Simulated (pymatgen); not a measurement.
# From the angles of a powder pattern to the lattice

A cubic substance gives the powder pattern below with Co Kα radiation (1.7903 Å). The first six lines stand at 2θ = 32.74°, 37.98°, 54.80°, 65.32°, 68.62° and 81.21°. What is the lattice, and how long is the edge of its cell?

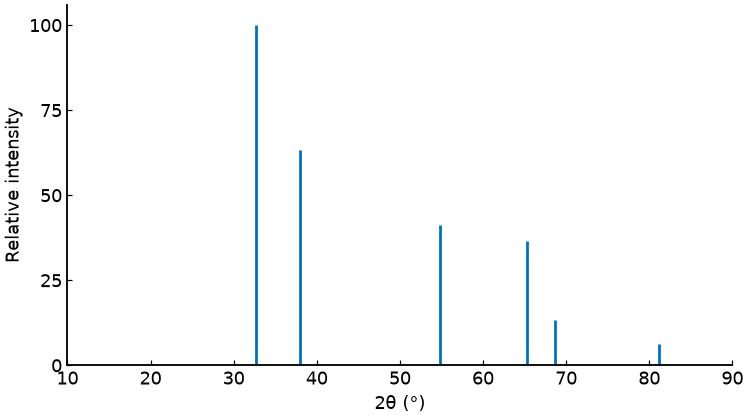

## Working

For a cubic cell sin² θ = λ²(h² + k² + l²)/(4a²), so the values of sin² θ stand to each other as sums of three squares. Divided by the first they become whole only when multiplied by 3:

```
2θ (°)   sin² θ  ratio to the first  × 3  hkl  a (Å)
 32.74  0.07943               1.000    3  111  5.501
 37.98  0.10589               1.333    4  200  5.502
 54.80  0.21178               2.666    8  220  5.502
 65.32  0.29123               3.666   11  311  5.501
 68.62  0.31772               4.000   12  222  5.501
 81.21  0.42359               5.333   16  400  5.501
```

The sums 3, 4, 8, 11, 12, 16 belong to indices that are all even or all odd ((111), (200), (220), (311), (222), (400)), which marks a face-centred lattice. Each line then gives a = λ√(h² + k² + l²)/(2 sin θ); the mean is 5.501 Å. The lines were computed for LiBr (space group Fm3̄m) with a = 5.501 Å. Lines under 0.5 % of the strongest are left out.

Measured cost: 3.4 s on 1 thread of Arm Neoverse N1, shared host (pymatgen, X-ray powder pattern, LiBr).
